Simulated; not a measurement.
# BP (F-43m):Fe_B, thermodynamic levels from a 54-atom cell, part 2 of 2

Wanted: the transition levels of a substitutional impurity in BP (F-43m), from a cell of 54 host atoms with 1 B taken out and 1 Fe put in.

Place-levels on r2SCAN runs: charge-transition levels and formation energies with image-charge correction and potential alignment at the atomic sites; PAW set soft_1.

So far: The structure; What was run first.

### 3. Placing the levels, r2SCAN

A charged cell interacts with its images and the background, and its potential has another zero than the host's. place-levels removes the first by a point-charge model, screened by the static dielectric constant since the ions have relaxed around the charge, and the second by comparing potentials at atoms far from the defect.

The host is a run of the defect-free crystal in the same cutoffs, grids and k-points, so that basis and sampling errors cancel in part in the differences. The host is run in a cell of 2 atoms on a matching mesh. Its band edges are searched through the zone by a band path, so the gap is smaller than, or equal to, that on the mesh. Chemical potentials are energies per atom of B (alpha-rhombohedral (B12)) and Fe (bcc), run with the same functional and cutoff.

Contents of levels.point.yaml:

```yaml
host:
  run: host.point.run
states: [qm1.point.run, qm1_M4.point.run, qm1_M2.point.run, q0_M1.point.run, q0_M5.point.run, q0_M3.point.run, qp1.point.run, qp1_M4.point.run, qp1_M2.point.run]
geometry_from:
  qm1.point.run: qm1.relax.run
  qm1_M4.point.run: qm1_M4.relax.run
  qm1_M2.point.run: qm1_M2.relax.run
  q0_M1.point.run: q0_M1.relax.run
  q0_M5.point.run: q0_M5.relax.run
  q0_M3.point.run: q0_M3.relax.run
  qp1.point.run: qp1.relax.run
  qp1_M4.point.run: qp1_M4.relax.run
  qp1_M2.point.run: qp1_M2.relax.run
  host.point.run: host.relax.run
chemical_potentials:
  B:
    energy: -156.554104
    dataset: <sha256 of the dataset>
  Fe:
    energy: -4485.887974
    dataset: "<sha256 of the dataset>"
epsilon: 9.31
static_epsilon: 9.42
vertical:
  - { from: qm1.point.run, to: qm1.point_neutral.run }
  - { from: qm1_M4.point.run, to: qm1_M4.point_neutral.run }
  - { from: qm1_M2.point.run, to: qm1_M2.point_neutral.run }
  - { from: qp1.point.run, to: qp1.point_neutral.run }
  - { from: qp1_M4.point.run, to: qp1_M4.point_neutral.run }
  - { from: qp1_M2.point.run, to: qp1_M2.point_neutral.run }
```

On the command line:

```bash
$ dft place-levels levels.point.yaml -- --threads 4 --pin off --max-ram 7536MiB
```

The log of the run:

```text
[... repeated set-up lines and file paths are left out, and long positions are rounded to six places ...]
(+1/0) 0.361 eV above the valence edge, 1.046 eV under the conduction edge
(0/-1) 1.292 eV above the valence edge, 0.115 eV under the conduction edge
formation energy of charge +1: +2.715 eV with the Fermi level at the valence edge
formation energy of charge 0: +3.076 eV with the Fermi level at the valence edge
formation energy of charge -1: +4.368 eV with the Fermi level at the valence edge
vertical -1 to 0: no energy, since no alignment is typed
  the change from vertical[0].from (qm1.point.run) to vertical[0].to (qm1.point_neutral.run): by its potential at epsilon 9.31 it stands at 0.627 0.294 0.627, with an rms radius of about 2.2 Å (1.3 1.3 1.3 Å across the planes of the cell's vectors); [...]
vertical -1 to 0: no energy, since no alignment is typed
  the change from vertical[1].from (qm1_M4.point.run) to vertical[1].to (qm1_M4.point_neutral.run): by its potential at epsilon 9.31 it stands at 0.609 0.276 0.610, with an rms radius of about 2.6 Å (1.5 1.5 1.5 Å across the planes of the cell's vectors); [...]
vertical -1 to 0: no energy, since no alignment is typed
  the change from vertical[2].from (qm1_M2.point.run) to vertical[2].to (qm1_M2.point_neutral.run): by its potential at epsilon 9.31 it stands at 0.635 0.298 0.632, with an rms radius of about 1.8 Å (1.2 0.9 0.9 Å across the planes of the cell's vectors); [...]
vertical +1 to 0: no energy, since no alignment is typed
  the change from vertical[3].from (qp1.point.run) to vertical[3].to (qp1.point_neutral.run): by its potential at epsilon 9.31 it stands at 0.625 0.290 0.624, with an rms radius of about 2.1 Å (1.2 1.2 1.2 Å across the planes of the cell's vectors); [...]
vertical +1 to 0: no energy, since no alignment is typed
  the change from vertical[4].from (qp1_M4.point.run) to vertical[4].to (qp1_M4.point_neutral.run): by its potential at epsilon 9.31 it stands at 0.648 0.311 0.652, with an rms radius of about 1.6 Å (0.9 0.7 1.1 Å across the planes of the cell's vectors); [...]
vertical +1 to 0: no energy, since no alignment is typed
  the change from vertical[5].from (qp1_M2.point.run) to vertical[5].to (qp1_M2.point_neutral.run): by its potential at epsilon 9.31 it stands at 0.635 0.302 0.635, with an rms radius of about 1.8 Å (1.1 1.1 1.1 Å across the planes of the cell's vectors); [...]
  edges by r2scan, gap 1.407 eV; the host is sampled to repeats of 19.25 Å
  the defect's cells are sampled to repeats of 19.25 Å, like sampling
  charge +1: -29086.4392 eV with its correction of +0.387 eV, at epsilon 9.42, aligned at sites: +0.1293 eV, mean over 19 atomic sites at or beyond 4.81 Å from the defect at [0.6667, 0.3333, 0.6667], with +0.000000 for the charge's moments and without [...]
  charge 0: +0.000 eV for its dipole among its images, +0.000 omitted
  charge -1: -29066.3270 eV with its correction of +0.039 eV, at epsilon 9.42, aligned at sites: +0.2184 eV, mean over 19 atomic sites at or beyond 4.81 Å from the defect at [0.6667, 0.3333, 0.6667], with +0.000000 for the charge's moments and without [...]
  charge +1: states[8] (qp1_M2.point.run) stands 0.644 eV higher, with a moment of 2.00 μB against 0.00
  charge +1: states[7] (qp1_M4.point.run) stands 1.146 eV higher, with a moment of 4.00 μB against 0.00
  charge 0: states[5] (q0_M3.point.run) stands 0.679 eV higher, with a moment of 3.00 μB against 1.00
  charge 0: states[4] (q0_M5.point.run) stands 1.033 eV higher, with a moment of 5.00 μB against 1.00
  charge -1: states[0] (qm1.point.run) stands 0.117 eV higher, with a moment of 0.00 μB against 2.00
  charge -1: states[1] (qm1_M4.point.run) stands 0.445 eV higher, with a moment of 4.00 μB against 2.00
  of states[6] (qp1.point.run): its alignment with the host at atomic sites is doubtful: the mean over the far sites moves by -0.1207 eV from their farther parts to their nearer, more than 0.05 eV. [...]
  of states[3] (q0_M1.point.run): stability_check_not_made
  of states[2] (qm1_M2.point.run): its alignment with the host at atomic sites is doubtful: the mean over the far sites moves by +0.1226 eV from their farther parts to their nearer, more than 0.05 eV. [...]
  of states[8] (qp1_M2.point.run): its alignment with the host at atomic sites is doubtful: the mean over the far sites moves by -0.1106 eV from their farther parts to their nearer, more than 0.05 eV. [...]
  of states[7] (qp1_M4.point.run): its alignment with the host at atomic sites is doubtful: the mean over the far sites moves by -0.0822 eV from their farther parts to their nearer, more than 0.05 eV. [...]
  of states[5] (q0_M3.point.run): its moments are held at its close (magnetization.spin_locking), by a field of 0.223 eV a Bohr magneton, and its energy and levels are of the state that this holds: a run that lets them go can end lower; band_overlap_at_count; [...]
  of states[4] (q0_M5.point.run): its alignment with the host at atomic sites is doubtful: the mean over the far sites moves by +0.0527 eV from their farther parts to their nearer, more than 0.05 eV. [...]
  of states[0] (qm1.point.run): its alignment with the host at atomic sites is doubtful: the mean over the far sites moves by +0.1079 eV from their farther parts to their nearer, more than 0.05 eV. [...]
  of states[1] (qm1_M4.point.run): it parts from the run at its places by a charge that spreads by about 1.5 Å along one vector (1.4 Å or more is wide), by its potential at epsilon 9.31, taken for that of held ions (one typed too small widens it), where the [...]
  of vertical[0].to (qm1.point_neutral.run): stability_check_not_made
  of vertical[1].from (qm1_M4.point.run): its moments are held at its close (magnetization.spin_locking), by a field of 0.052 eV a Bohr magneton, and its energy and levels are of the state that this holds: a run that lets them go can end lower; [...]
  of vertical[1].to (qm1_M4.point_neutral.run): stability_check_not_made
  of vertical[2].from (qm1_M2.point.run): band_overlap_at_count; stability_check_not_made; of the run under geometry_from: band_overlap_at_count
  of vertical[2].to (qm1_M2.point_neutral.run): stability_check_not_made
  of vertical[3].to (qp1.point_neutral.run): stability_check_not_made
  of vertical[4].from (qp1_M4.point.run): its moments are held at its close (magnetization.spin_locking), by a field of 0.162 eV a Bohr magneton, and its energy and levels are of the state that this holds: a run that lets them go can end lower; [...]
  of vertical[4].to (qp1_M4.point_neutral.run): stability_check_not_made
  of vertical[5].from (qp1_M2.point.run): its moments are held at its close (magnetization.spin_locking), by a field of 0.099 eV a Bohr magneton, and its energy and levels are of the state that this holds: a run that lets them go can end lower; [...]
  of vertical[5].to (qp1_M2.point_neutral.run): stability_check_not_made
```

It took 1.4 s on 4 threads of Arm Neoverse N1, shared host.

Levels between the charges placed, in eV above the valence top:

```
        gap (eV)  (+1/0)  (0/−1)
r2SCAN      1.41    0.36    1.29
```

Corrections by state:

```
charge  moment (μB)  image terms and alignment (eV)  band filling (eV)  ε used  over the lowest of its charge, as the program ranks them, band filling apart (eV)
    +1          0.0                           0.387                  -    9.42                                                                              0.000
     0          1.0                           0.000                  -       -                                                                              0.000
    −1          2.0                           0.039                  -    9.42                                                                              0.000
    +1          2.0                           0.392                  -    9.42                                                                              0.644
    +1          4.0                           0.415                  -    9.42                                                                              1.146
     0          3.0                           0.000                  -       -                                                                              0.679
     0          5.0                           0.000                  -       -                                                                              1.033
    −1          0.0                           0.038                  -    9.42                                                                              0.117
    −1          4.0                           0.014                  -    9.42                                                                              0.445
```

The charged structures listed were also run neutral, and place-levels reads from each pair, by the potential or the spins, how wide the charge is by which they differ; that can be the carrier of either run.

```csv
charge,rms radius (Å),spread where it is widest against the cell (Å),wide from (Å),reading
+1,2.1,1.22,1.36,narrow
−1,1.8,1.22,1.36,narrow
```

The neutral runs of these pairs need not share the spin of the lowest neutral state, and very wide values only mean spread over the cell.

From the program's caveats on the states, each cut to its opening words:

- charge +1: its alignment with the host at atomic sites is doubtful: the mean over the far sites moves by -0.1207 eV from their farther parts to their nearer, more than [...]
- charge 0 (1 μB), −1 (2 μB), +1 (2 μB), +1 (4 μB), 0 (3 μB), 0 (5 μB), −1 (4 μB): flagged: stability check not made
- charge −1 (2 μB): its alignment with the host at atomic sites is doubtful: the mean over the far sites moves by +0.1226 eV from their farther parts to their nearer, more than [...]
- charge −1 (2 μB), +1 (4 μB), 0 (3 μB): filled levels lie above empty ones at the fixed electron count
- charge +1 (2 μB): its alignment with the host at atomic sites is doubtful: the mean over the far sites moves by -0.1106 eV from their farther parts to their nearer, more than [...]
- charge +1 (2 μB): its moments are held at its close (magnetization.spin_locking), by a field of 0.099 eV a Bohr magneton, and its energy and levels are of the state that this [...]
- charge +1 (4 μB): its alignment with the host at atomic sites is doubtful: the mean over the far sites moves by -0.0822 eV from their farther parts to their nearer, more than [...]
- charge +1 (4 μB): its moments are held at its close (magnetization.spin_locking), by a field of 0.162 eV a Bohr magneton, and its energy and levels are of the state that this [...]
- charge 0 (3 μB): its moments are held at its close (magnetization.spin_locking), by a field of 0.223 eV a Bohr magneton, and its energy and levels are of the state that this [...]
- charge 0 (5 μB): its alignment with the host at atomic sites is doubtful: the mean over the far sites moves by +0.0527 eV from their farther parts to their nearer, more than [...]
- charge 0 (5 μB): its moments are held at its close (magnetization.spin_locking), by a field of 0.018 eV a Bohr magneton, and its energy and levels are of the state that this [...]
- charge −1: its alignment with the host at atomic sites is doubtful: the mean over the far sites moves by +0.1079 eV from their farther parts to their nearer, more than [...]
- charge −1 (4 μB): it parts from the run at its places by a charge that spreads by about 1.5 Å along one vector (1.4 Å or more is wide), by its potential at epsilon 9.31, taken [...]
- charge −1 (4 μB): its alignment with the host at atomic sites is doubtful: the mean over the far sites moves by +0.1548 eV from their farther parts to their nearer, more than [...]

The host's formation energy from the elements is -0.484 eV per atom; it sets how far the chemical potentials can move.

Limit set by the element alone; other compounds of these elements are not counted. Chemical potentials from the elements' reference states: B 0.00 eV, P -0.97 eV, Fe 0.00 eV. Formation energies (B-rich), with the Fermi level at the valence top and at the conduction bottom (gap 1.41 eV):

```csv
charge,at valence top (eV),at conduction bottom (eV),correction included (eV)
+1,2.71,4.12,0.39
0,3.08,3.08,0.00
−1,4.37,2.96,0.04
```

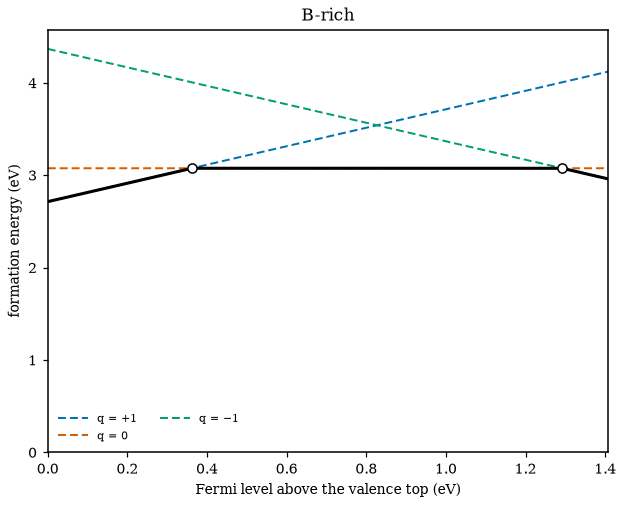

Formation energy against Fermi level; the thick line follows the lowest charge state and circles mark the transition levels.

Limit set by the element alone; other compounds of these elements are not counted. Chemical potentials from the elements' reference states: P 0.00 eV, B -0.97 eV, Fe 0.00 eV. Formation energy by charge state (P-rich; gap 1.41 eV):

```csv
charge,at valence top (eV),at conduction bottom (eV),correction included (eV)
+1,1.75,3.15,0.39
0,2.11,2.11,0.00
−1,3.40,1.99,0.04
```

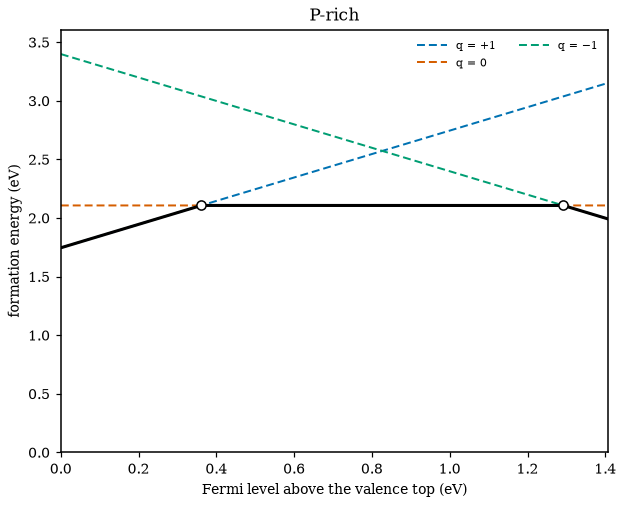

Formation energy against Fermi level; the thick line follows the lowest charge state and circles mark the transition levels.

The charge transition levels (eV, zero at the valence-band top of the host):

```csv
,conduction bottom,valence top
Fe_B,1.41,0.00
```

```
       level  energy (eV)
Fe_B  (+1/0)         0.36
Fe_B  (0/−1)         1.29
```

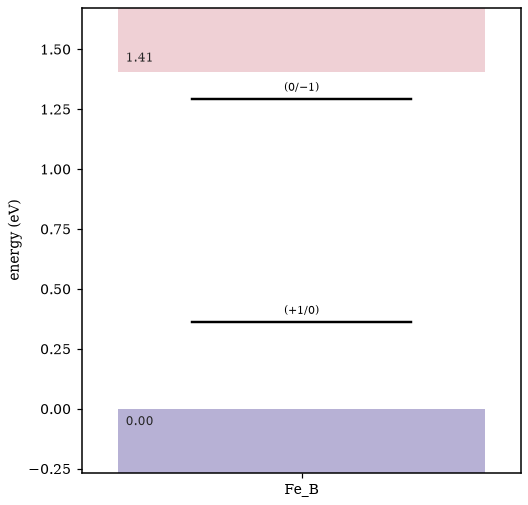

Charge transition levels. Shaded: valence and conduction bands.

### 4. Results

```
gap of the host                                                          : 1.41 eV (r2SCAN)
level (plus 1/0)                                                         : 0.36 eV above the valence top
level (0/minus 1)                                                        : 1.29 eV above the valence top
lowest of the charges placed, just above the valence top (0.02 eV)       : +1
lowest of the charges placed, just below the conduction bottom (0.02 eV) : −1
lowest formation energy at mid-gap of the charges run, B-rich            : 3.08 eV
lowest formation energy at mid-gap of the charges run, P-rich            : 2.11 eV
```

Of the charges placed (−1, 0 and +1), the lowest changes at 0.36 eV (+1/0) and 1.29 eV (0/−1) above the valence top, in a gap of 1.41 eV. (+1/0) lies nearer to a band edge than the share of the finite-size correction in it (0.39 eV), and that correction holds for a localised charge alone. (0/−1) lies 0.12 eV from a band edge, less than the doubt on such levels. Charges above +1 and below −1 were not placed, so these runs say nothing of levels that involve them. States placed: +1 at 0 μB, 2 μB and 4 μB; 0 at 1 μB, 3 μB and 5 μB; −1 at 2 μB, 0 μB and 4 μB. Other spin states or structures, where not listed, weren't placed. Fe is taken at its element; compounds, which aren't counted here, bound the chemical potentials and would shift these formation energies. The program doubts the alignment of potentials for at least one state, a sign that the cell is small. Keep in mind: r2SCAN makes the gap too small and tends to spread out bound carriers.

[Logs are printed without paths, hosts, clocks, repeated set-up lines and the standing remarks that a program may print on its own settings, such as how far it seeks lower states.]

[Hosts, paths, dates, database ids (printed as entryN), source tags and the programs' standing remarks are cut or masked in the printed files.]

[Where a table of states has a column of steps, it counts the stored structures, which are thinned; the runs took as many ionic steps or more.]

[A defect's name tells the site on which it was built; relaxed atoms can leave that site.]

[For some hosts the program warned that the k-mesh of the response run may be too coarse for force constants and the static dielectric constant; such warnings are not shown here.]
